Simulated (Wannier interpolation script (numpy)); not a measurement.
# The intrinsic spin Hall effect of BiSb

BiSb (space group R3m, No. 160), with a = 4.453 Å and c = 11.925 Å. The run is a PBE calculation with spin–orbit coupling in the unnamed code; Wannier functions (4 × 4 × 4 k-points) carry it to the 84 × 84 × 84 points of the sum, with Fermi occupations at 300 K. The component σ^z_xy gives the flow along x of spin along z when the field points along y; the unit is (ħ/e) S/cm, and numbers given in ħ/2e are twice as large. Here x lies along a and z along c.

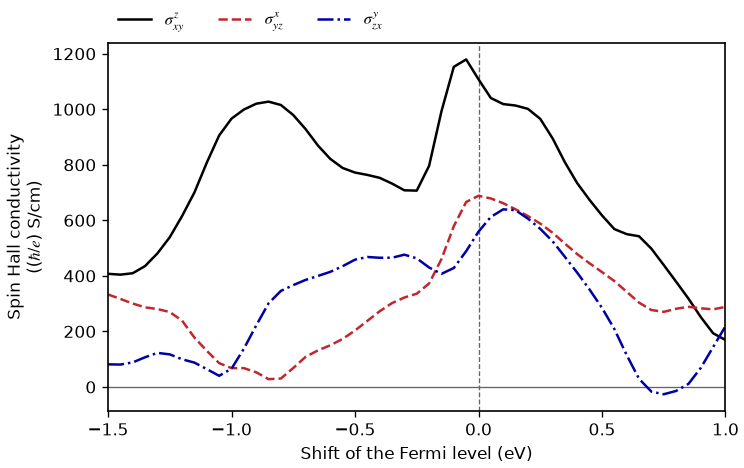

At the Fermi level the component σ^z_xy is 1110 (ħ/e) S/cm. Within 0.1 eV to either side it lies between 1020 and 1180 (ħ/e) S/cm. σ^z_xy keeps its sign over the range shown. Quantum ESPRESSO, with its own potentials, gives 1120 (ħ/e) S/cm for the same cell (σ^z_xy). Small kinks in the curve can come from the finite mesh. The other components shown are σ^x_yz = 688 and σ^y_zx = 559 (ħ/e) S/cm at the Fermi level, so the response depends on how spin and current lie to the crystal axes. The horizontal axis shifts the Fermi level through fixed bands, a rough stand-in for doping or alloying. What impurities add to the effect isn't part of this sum. Whether BiSb takes this structure at room conditions isn't tested here.

Cost of the run (Wannier interpolation script, sums over meshes up to 84×84×84, PBE, spin-orbit, BiSb, 2 atoms, k-mesh 4×4×4, cutoff 420 eV): 27 s of wall time on 2 threads of Arm Neoverse V2, shared host. The earlier runs whose files it reads are not counted.
